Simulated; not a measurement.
**Levels of theory for the phonons of MgB2 (P6/mmm)**

Which level is worth its cost for the vibrations of MgB2 (P6/mmm)?

Method: DFT PBEsol, scalar-relativistic, plane waves, PAW, in the first sound run; inputs show where later runs differ.

**What experiment says.**

For MgB2, hexagonal AlB2-type (undoped polycrystal, direct reaction of elements, 1-2 micron grains), “Effect of Al doping on the optical phonon spectrum in Mg(1-x)Al(x)B(2)” (2001, arxiv:cond-mat/0106356) gives, by micro-Raman, 632.8 nm: Raman mode (E2g in-plane boron stretching (nu2), damped harmonic oscillator fit) 605 ± 10 cm⁻¹ [Peak frequency from a damped harmonic oscillator fit after modelling a large background …].

Report form: the programs' logs are mostly left out.

### Step 1. Starting point

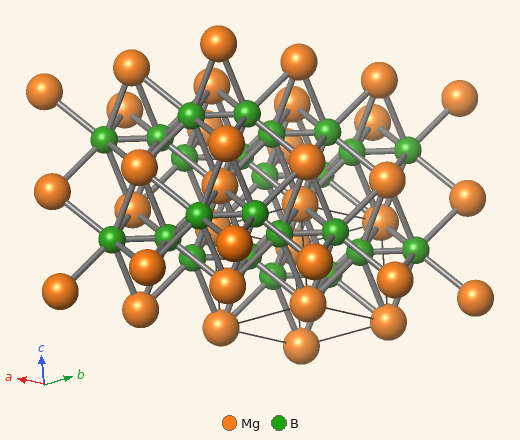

The cell as given, from a free direction (magnesium orange, boron green). 3×2×2 cells are drawn. Some periodic images of atoms are drawn too.

### Step 2. Bringing the structure to rest

Harmonic phonons are second derivatives at a point where the forces vanish, and they are wanted at zero stress, so atoms and cell are relaxed first.

Input file input.yaml:

```yaml
crystal:
  lattice:
    - [3.085, 0.0, 0.0]
    - [-1.5425, 2.6716883707, 0.0]
    - [0.0, 0.0, 3.523]
  atoms:
    - { symbol: Mg, position: [0.0, 0.0, 0.0] }
    - { symbol: B, position: [0.3333333333, 0.6666666667, 0.5] }
    - { symbol: B, position: [0.6666666667, 0.3333333333, 0.5] }
kpoints:
  mp_grid: { grid: [15, 15, 12] }
hamiltonian:
  xc: pbesol
scf:
  occupations: { method: gaussian, width: 0.1 }
output:
  forces: true
  stress: true
  eigenvalues: true
  write_density: true
  write_potential: true
  elf: true
  volumetric_format: npy
relax:
  adjacent_minimum: "off"
  f_tol: 0.005
  max_steps: 80
  cell: { stress_tol: 0.05 }
```

Command:

```console
dft run input.yaml --threads 4 --pin off --max-ram 16384MiB --backend cpu --events-out ev --progress --plain --runs-dir out
```

It took 5 s on 4 threads of Arm Neoverse V1, shared host; peak memory 0.37 GiB.

Relaxation path:

```
step  energy less that of the first step (eV)  largest force component (eV/Å)  pressure (GPa)  volume (Å³)
   1                                   0.0000                          0.0000           -3.15        29.04
   2                                  -0.0058                          0.0000           -1.07        28.65
   3                                  -0.0067                          0.0000            0.03        28.45
  4*                                  -0.0061                          0.0000            0.01        28.45
```

Relaxation steps marked * repeat the geometry before them on a plane-wave basis chosen anew for their cell, so energy and pressure can jump there.

The run keeps the 24 symmetry operations that it works with, so distortions that break them were not tested.

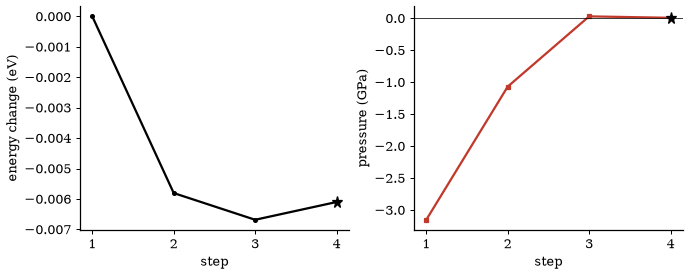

Energy and pressure along the relaxation. Stars mark steps on a basis chosen anew.

```
conventional cell, symmetrised  before  after  change
                         a (Å)   3.085  3.062  -0.8 %
                         b (Å)   3.085  3.062  -0.8 %
                         c (Å)   3.523  3.504  -0.5 %
              volume (Å³/atom)    9.68   9.48  -2.0 %
```

Final coordinates:

```xyz
3
Lattice="3.0617 0.0000 0.0000 -1.5308 2.6515 0.0000 0.0000 0.0000 3.5045" Properties=species:S:1:pos:R:3 pbc="T T T"
Mg    0.0000    0.0000    0.0000
B     0.0000    1.7677    1.7522
B     1.5308    0.8838    1.7522
```

This step gave:

| Quantity | Value |
| --- | --- |
| pressure | 0.007233 GPa |
| volume per atom | 9.483 Å³ |
| gap on the k-mesh | 0 eV |

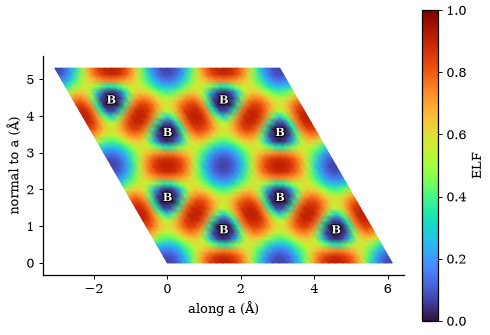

ELF in the ab plane at fractional z = 0.500, with atoms of B within 0.2 Å of it. It is the smooth field of the valence electrons, not physical close to the nuclei.

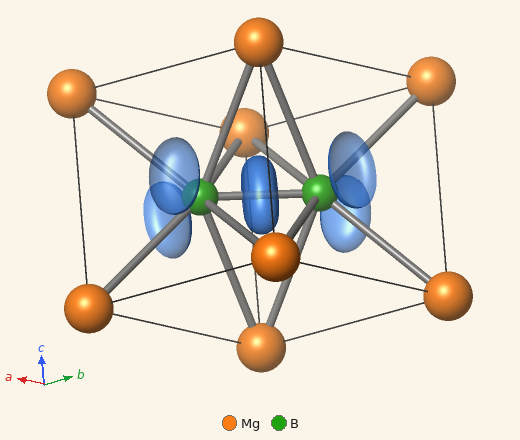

Surface of ELF = 0.83.

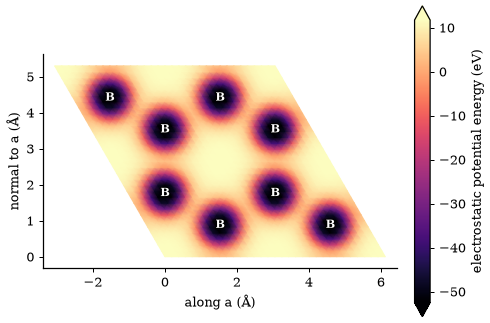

Electrostatic potential energy in the ab plane at fractional z = 0.500, with atoms of B within 0.2 Å of it. With pseudopotentials it is smooth inside the atoms' cores, unlike the true potential.

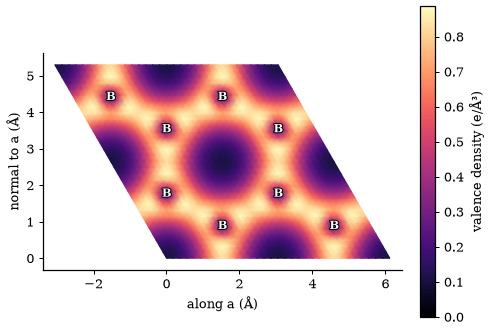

Valence density in the ab plane at fractional z = 0.500, with atoms of B within 0.2 Å of it. It is the smooth field of the valence electrons, not physical close to the nuclei.

In this step the volume went from 9.68 to 9.48 Å³/atom.

### Step 3. Relaxing to small forces for the phonons

Phonons need a cell at rest on their own settings, so the relaxation is repeated with tight tolerances on forces and stress, using the mesh and the filling of the phonon run that follows.

Input file input.yaml:

```yaml
crystal:
  lattice:
    - [3.0616910665, 0.0, 0.0]
    - [-1.5308455332, 2.6515022421, 0.0]
    - [0.0, 0.0, 3.5044561835]
  atoms:
    - { symbol: Mg, position: [0.0, 0.0, 0.0] }
    - { symbol: B, position: [0.3333333333, 0.6666666667, 0.5] }
    - { symbol: B, position: [0.6666666667, 0.3333333333, 0.5] }
kpoints:
  mp_grid: { grid: [15, 15, 12] }
hamiltonian:
  xc: pbesol
scf:
  occupations: { method: methfessel_paxton, width: 0.2 }
output:
  forces: true
  stress: true
  eigenvalues: true
relax:
  adjacent_minimum: "off"
  f_tol: 0.001
  max_steps: 60
  cell: { stress_tol: 0.01 }
```

Run time: 3.8 s. Hardware: 4 threads; peak memory 0.36 GiB.

Little changed from the start: no atom moved by 0.005 Å and no cell edge by 0.1 %.

Numbers from this step:

```
pressure        : 0.003956 GPa
volume per atom : 9.482 Å³
```

The forces vanish by symmetry and the pressure is 0.004 GPa, within the tolerances set. The cell now holds 9.48 Å³/atom.

### Step 4. Phonons at this level, cutoff 420 eV, level PBEsol, PAW

Phonons at the base level, against which the other rungs are read.

input.yaml, the sections that differ from step 3:

```yaml
crystal:
  lattice:
    - [3.0621348702, 0.0, 0.0]
    - [-1.5310674351, 2.6518865874, 0.0]
    - [0.0, 0.0, 3.5030699025]
  atoms:
    - { symbol: Mg, position: [0.0, 0.0, 0.0] }
    - { symbol: B, position: [0.3333333333, 0.6666666667, 0.5] }
    - { symbol: B, position: [0.6666666667, 0.3333333333, 0.5] }
output:
  eigenvalues: true
phonons:
  method: dfpt
# kpoints, hamiltonian, scf: as in step 3
# relax: removed
```

Wall time 15 s (4 threads); peak memory 0.71 GiB; 56 s of CPU time.

This step gave:

```
sum-rule residual before enforcement                    : 5.45e-5 eV/Å²
point group                                             : 6/mmm
highest optical mode at the zone centre (no LO-TO term) : 691.8 cm⁻¹
lowest optical zone-centre mode                         : 339.1 cm⁻¹
```

Patterns of degenerate modes are one choice out of their space. The modes at Γ (shares of kinetic energy by element, %):

```
mode  frequency (cm⁻¹)  symmetry  Mg %  B %
   1               0.0  acoustic    53   47
   2               0.0  acoustic    53   47
   3               0.0  acoustic    53   47
   4             339.1       E1u    47   53
   5             339.1       E1u    47   53
   6             408.0       A2u    47   53
   7             590.1       E2g     0  100
   8             590.1       E2g     0  100
   9             691.8       B1g     0  100
```

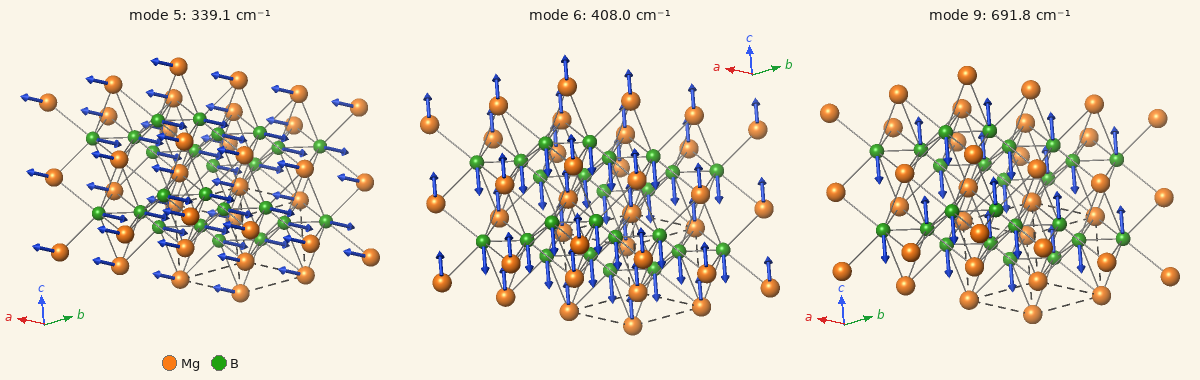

Displacement patterns of modes 5, 6 and 9 at Γ; arrows are exaggerated. 3×2×2 cells are drawn. Some periodic images of atoms are drawn too.

Acoustic zeros apart, the lowest mode solved is real, 339 cm⁻¹.

### Step 5. Relaxation at the next level, cutoff 420 eV, level LDA, PAW

LDA is the simplest rung. It overbinds, so a smaller cell is to be expected. The cell is relaxed at this level first, starting from the base cell; the level goes from PBEsol, PAW to LDA, PAW.

This step: DFT LDA, scalar-relativistic, plane waves, PAW.

input.yaml: that of step 4 with these lines changed.

```diff
@@ -12,3 +12,3 @@
 hamiltonian:
-  xc: pbesol
+  xc: lda
 scf:
@@ -16,4 +16,9 @@
 output:
+  forces: true
+  stress: true
   eigenvalues: true
-phonons:
-  method: dfpt
+relax:
+  adjacent_minimum: "off"
+  f_tol: 0.001
+  max_steps: 60
+  cell: { stress_tol: 0.01 }
```

Run time: 8.7 s. Hardware: 4 threads; peak memory 0.36 GiB.

The steps of the relaxation:

```
step  energy less that of the first step (eV)  largest force component (eV/Å)  pressure (GPa)  volume (Å³)
   1                                   0.0000                          0.0000           -4.63        28.45
   2                                  -0.0116                          0.0000           -1.66        27.87
   3                                  -0.0135                          0.0000            0.08        27.58
   4                                  -0.0135                          0.0000            0.00        27.59
   5                                  -0.0135                          0.0000            0.00        27.59
  6*                                  -0.0125                          0.0000           -0.04        27.59
   7                                  -0.0125                          0.0000            0.00        27.59
  8*                                  -0.0125                          0.0000            0.00        27.59
```

Relaxation steps marked * repeat the geometry before them on a plane-wave basis chosen anew for their cell, so energy and pressure can jump there.

The run keeps the 24 symmetry operations that it works with, so distortions that break them were not tested.

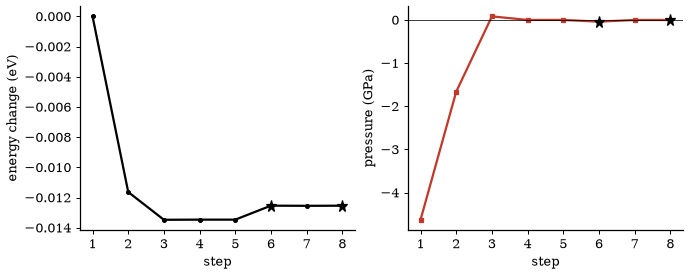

Energy and pressure along the relaxation. Stars mark steps on a basis chosen anew.

```
conventional cell, symmetrised  before  after  change
                         a (Å)   3.062  3.035  -0.9 %
                         b (Å)   3.062  3.035  -0.9 %
                         c (Å)   3.503  3.459  -1.3 %
              volume (Å³/atom)    9.48   9.20  -3.0 %
```

Final coordinates:

```xyz
3
Lattice="3.0347 0.0000 0.0000 -1.5173 2.6281 0.0000 0.0000 0.0000 3.4588" Properties=species:S:1:pos:R:3 pbc="T T T"
Mg    0.0000    0.0000    0.0000
B     0.0000    1.7521    1.7294
B     1.5173    0.8760    1.7294
```

This step gave:

| Item | Value |
| --- | --- |
| pressure | -9.44e-4 GPa |
| volume per atom | 9.195 Å³ |

The volume is 9.20 Å³/atom, -3.0 % against the base level.

The cell shrank by 3.0 % in volume.

### Step 6. Phonons at this level, cutoff 420 eV, level LDA, PAW

Phonons at this level's own cell.

input.yaml, the sections that differ from step 5:

```yaml
crystal:
  lattice:
    - [3.0346923206, 0.0, 0.0]
    - [-1.5173461603, 2.6281206423, 0.0]
    - [0.0, 0.0, 3.4587624958]
  atoms:
    - { symbol: Mg, position: [0.0, 0.0, 0.0] }
    - { symbol: B, position: [0.3333333333, 0.6666666667, 0.5] }
    - { symbol: B, position: [0.6666666667, 0.3333333333, 0.5] }
output:
  eigenvalues: true
phonons:
  method: dfpt
# kpoints, hamiltonian, scf: as in step 5
# relax: removed
```

Wall time 15 s (4 threads); peak memory 0.69 GiB.

The highest optical mode at the zone centre (no LO-TO term) is 708.6 cm⁻¹, +16.8 cm⁻¹ against the base run, at a volume -3.0 % from the base. Acoustic zeros apart, the lowest mode solved is real, 347 cm⁻¹.

### Step 7. Relaxation at the next level, cutoff 420 eV, level PBE, PAW

PBE is the common GGA; it tends to give cells a little large. The cell is relaxed at this level first, starting from the base cell; the level goes from PBEsol, PAW to PBE, PAW.

This step: DFT PBE, scalar-relativistic, plane waves, PAW.

Input file input.yaml:

```yaml
crystal:
  lattice:
    - [3.0621348702, 0.0, 0.0]
    - [-1.5310674351, 2.6518865874, 0.0]
    - [0.0, 0.0, 3.5030699025]
  atoms:
    - { symbol: Mg, position: [0.0, 0.0, 0.0] }
    - { symbol: B, position: [0.3333333333, 0.6666666667, 0.5] }
    - { symbol: B, position: [0.6666666667, 0.3333333333, 0.5] }
kpoints:
  mp_grid: { grid: [15, 15, 12] }
hamiltonian:
  xc: pbe
scf:
  occupations: { method: methfessel_paxton, width: 0.2 }
output:
  forces: true
  stress: true
  eigenvalues: true
relax:
  adjacent_minimum: "off"
  f_tol: 0.001
  max_steps: 60
  cell: { stress_tol: 0.01 }
```

Run time: 8.5 s. Hardware: 4 threads; peak memory 0.37 GiB.

Step by step:

```
step  energy less that of the first step (eV)  largest force component (eV/Å)  pressure (GPa)  volume (Å³)
   1                                   0.0000                          0.0000            2.19        28.45
   2                                  -0.0023                          0.0000            0.74        28.74
   3                                  -0.0025                          0.0000           -0.03        28.88
   4                                  -0.0025                          0.0000            0.00        28.88
   5                                  -0.0025                          0.0000            0.00        28.88
  6*                                  -0.0030                          0.0000            0.02        28.88
   7                                  -0.0030                          0.0000            0.00        28.88
  8*                                  -0.0030                          0.0000            0.00        28.88
```

Relaxation steps marked * repeat the geometry before them on a plane-wave basis chosen anew for their cell, so energy and pressure can jump there.

The run keeps the 24 symmetry operations that it works with, so distortions that break them were not tested.

```
conventional cell, symmetrised  before  after  change
                         a (Å)   3.062  3.073  +0.4 %
                         b (Å)   3.062  3.073  +0.4 %
                         c (Å)   3.503  3.531  +0.8 %
              volume (Å³/atom)    9.48   9.63  +1.5 %
```

The relaxed structure:

```cif
data_structure
_symmetry_space_group_name_H-M 'P 1'
_symmetry_Int_Tables_number 1
_cell_length_a 3.0733
_cell_length_b 3.0733
_cell_length_c 3.5308
_cell_angle_alpha 90.000
_cell_angle_beta 90.000
_cell_angle_gamma 120.000
_cell_volume 28.88
loop_
_atom_site_label
_atom_site_type_symbol
_atom_site_fract_x
_atom_site_fract_y
_atom_site_fract_z
_atom_site_occupancy
Mg1 Mg 0.00000 0.00000 0.00000 1
B2 B 0.33333 0.66667 0.50000 1
B3 B 0.66667 0.33333 0.50000 1
```

The volume is 9.63 Å³/atom, +1.5 % against the base level.

The cell grew by 1.5 % in volume.

### Step 8. Phonons at this level, cutoff 420 eV, level PBE, PAW

input.yaml, the sections that differ from step 7:

```yaml
crystal:
  lattice:
    - [3.0732508411, 0.0, 0.0]
    - [-1.5366254206, 2.6615133006, 0.0]
    - [0.0, 0.0, 3.5307561333]
  atoms:
    - { symbol: Mg, position: [0.0, 0.0, 0.0] }
    - { symbol: B, position: [0.3333333333, 0.6666666667, 0.5] }
    - { symbol: B, position: [0.6666666667, 0.3333333333, 0.5] }
output:
  eigenvalues: true
phonons:
  method: dfpt
# kpoints, hamiltonian, scf: as in step 7
# relax: removed
```

It took 15 s on 4 threads; peak memory 0.71 GiB.

Patterns of degenerate modes are one choice out of their space. Modes at Γ, with each element's share of the kinetic energy:

```
mode  frequency (cm⁻¹)  symmetry  Mg %  B %
   1               0.0  acoustic    53   47
   2               0.0  acoustic    53   47
   3               0.0  acoustic    53   47
   4             329.7       E1u    47   53
   5             329.7       E1u    47   53
   6             397.2       A2u    47   53
   7             569.3       E2g     0  100
   8             569.3       E2g     0  100
   9             686.2       B1g     0  100
```

The highest optical mode at the zone centre (no LO-TO term) is 686.2 cm⁻¹, -5.6 cm⁻¹ against the base run, at a volume +1.5 % from the base. Acoustic zeros apart, the lowest mode solved is real, 330 cm⁻¹.

### Step 9. Relaxation at the next level, cutoff 420 eV, level PBE+D3(BJ), PAW

PBE is the common GGA; it tends to give cells a little large. A dispersion correction is added, which pulls weakly bound parts together and so changes the cell and the soft modes. The cell is relaxed at this level first, starting from the base cell; the level goes from PBEsol, PAW to PBE+D3(BJ), PAW. More than one thing changes, so a shift can't be laid on one alone.

This step: DFT PBE+D3(BJ), scalar-relativistic, plane waves, PAW.

Input file input.yaml:

```yaml
crystal:
  lattice:
    - [3.0621348702, 0.0, 0.0]
    - [-1.5310674351, 2.6518865874, 0.0]
    - [0.0, 0.0, 3.5030699025]
  atoms:
    - { symbol: Mg, position: [0.0, 0.0, 0.0] }
    - { symbol: B, position: [0.3333333333, 0.6666666667, 0.5] }
    - { symbol: B, position: [0.6666666667, 0.3333333333, 0.5] }
kpoints:
  mp_grid: { grid: [15, 15, 12] }
hamiltonian:
  xc: pbe
  dispersion: d3bj
scf:
  occupations: { method: methfessel_paxton, width: 0.2 }
output:
  forces: true
  stress: true
  eigenvalues: true
relax:
  adjacent_minimum: "off"
  f_tol: 0.001
  max_steps: 60
  cell: { stress_tol: 0.01 }
```

Run time: 8.6 s. Hardware: 4 threads; peak memory 0.37 GiB; 31 s of CPU time.

Step by step:

```
step  energy less that of the first step (eV)  largest force component (eV/Å)  pressure (GPa)  volume (Å³)
   1                                   0.0000                          0.0000           -2.80        28.45
   2                                  -0.0045                          0.0000           -1.00        28.09
   3                                  -0.0053                          0.0000            0.05        27.91
   4                                  -0.0053                          0.0000            0.00        27.92
   5                                  -0.0053                          0.0000            0.00        27.92
  6*                                  -0.0047                          0.0000           -0.02        27.92
   7                                  -0.0047                          0.0000            0.00        27.91
  8*                                  -0.0047                          0.0000            0.00        27.91
```

Relaxation steps marked * repeat the geometry before them on a plane-wave basis chosen anew for their cell, so energy and pressure can jump there.

The run keeps the 24 symmetry operations that it works with, so distortions that break them were not tested.

```
conventional cell, symmetrised  before  after  change
                         a (Å)   3.062  3.046  -0.5 %
                         b (Å)   3.062  3.046  -0.5 %
                         c (Å)   3.503  3.473  -0.8 %
              volume (Å³/atom)    9.48   9.30  -1.9 %
```

The relaxed structure:

```xyz
3
Lattice="3.0462 0.0000 0.0000 -1.5231 2.6381 0.0000 0.0000 0.0000 3.4734" Properties=species:S:1:pos:R:3 pbc="T T T"
Mg    0.0000    0.0000    0.0000
B     0.0000    1.7587    1.7367
B     1.5231    0.8794    1.7367
```

The volume is 9.30 Å³/atom, -1.9 % against the base level.

The cell shrank by 1.9 % in volume.

### Step 10. Phonons at this level, cutoff 420 eV, level PBE+D3(BJ), PAW

input.yaml, the sections that differ from step 9:

```yaml
crystal:
  lattice:
    - [3.0461779375, 0.0, 0.0]
    - [-1.5230889688, 2.6380674783, 0.0]
    - [0.0, 0.0, 3.4734092325]
  atoms:
    - { symbol: Mg, position: [0.0, 0.0, 0.0] }
    - { symbol: B, position: [0.3333333333, 0.6666666667, 0.5] }
    - { symbol: B, position: [0.6666666667, 0.3333333333, 0.5] }
output:
  eigenvalues: true
phonons:
  method: dfpt
# kpoints, hamiltonian, scf: as in step 9
# relax: removed
```

Wall time 16 s (4 threads); peak memory 0.7 GiB.

Patterns of degenerate modes are one choice out of their space. Modes at Γ, with each element's share of the kinetic energy:

```
mode  frequency (cm⁻¹)  symmetry  Mg %  B %
   1               0.0  acoustic    53   47
   2               0.0  acoustic    53   47
   3               0.0  acoustic    53   47
   4             350.4       E1u    47   53
   5             350.4       E1u    47   53
   6             426.2       A2u    47   53
   7             599.6       E2g     0  100
   8             599.6       E2g     0  100
   9             701.2       B1g     0  100
```

The highest optical mode at the zone centre (no LO-TO term) is 701.2 cm⁻¹, +9.5 cm⁻¹ against the base run, at a volume -1.9 % from the base. Acoustic zeros apart, the lowest mode solved is real, 350 cm⁻¹.

(Continued in part 2 of 2.)

[Logs are printed without paths, hosts, clocks, repeated set-up lines and the standing remarks that a program may print on its own settings, such as how far it seeks lower states.]

[Hosts, paths, dates, database ids (printed as entryN), source tags and the programs' standing remarks are cut or masked in the printed files.]
